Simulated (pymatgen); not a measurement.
# X-ray and neutron powder patterns of BaGe₂

BaGe₂ (space group I4₁/amd, No. 141), with a = 4.769 Å and c = 14.737 Å. Both patterns were computed from this one structure by kinematic theory, for Cu Kα radiation (1.5418 Å) and neutrons of 1.5402 Å (nuclear scattering alone). The axis d doesn’t depend on the wavelength, so lines of the same planes stand at the same place.

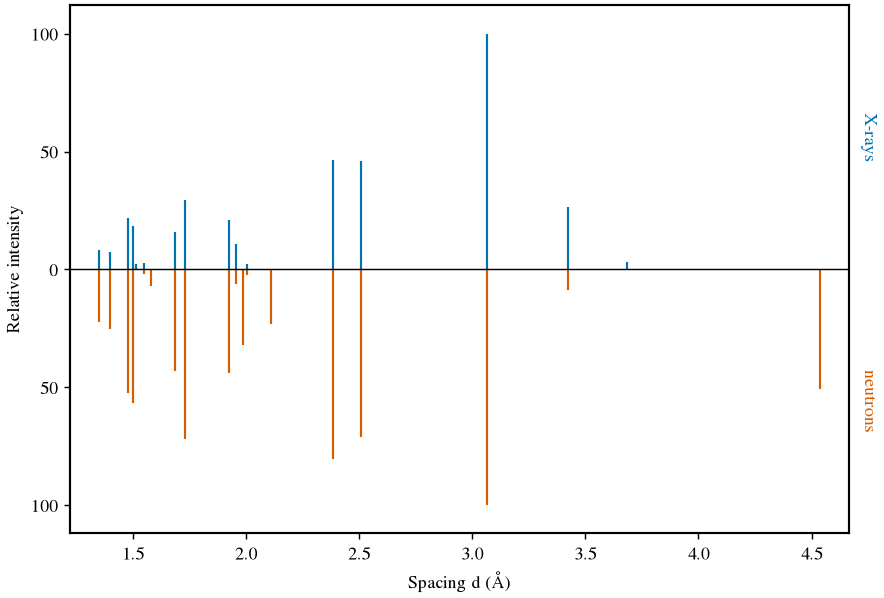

(112), at d = 3.066 Å, is the strongest line with both in the range shown. (215) goes from 29 % with X-rays to 72 % with neutrons. X-rays scatter from electrons, so Ba with 56 of them outweighs Ge with 32, and the atoms' scattering falls off towards small d. Neutrons scatter from nuclei, without such a fall-off, and with scattering lengths that have nothing to do with the number of electrons: 5.1 fm for Ba and 8.2 fm for Ge. Both patterns are scaled to their strongest line in the range shown; lines under about 2 % are missing.

Measured cost of the runs behind these results (pymatgen, BaGe2), all on 1 thread of Arm Neoverse V1, shared host:

| run | wall time |
| --- | --- |
| X-ray powder pattern | 1.4 s |
| neutron powder pattern | 1.4 s |
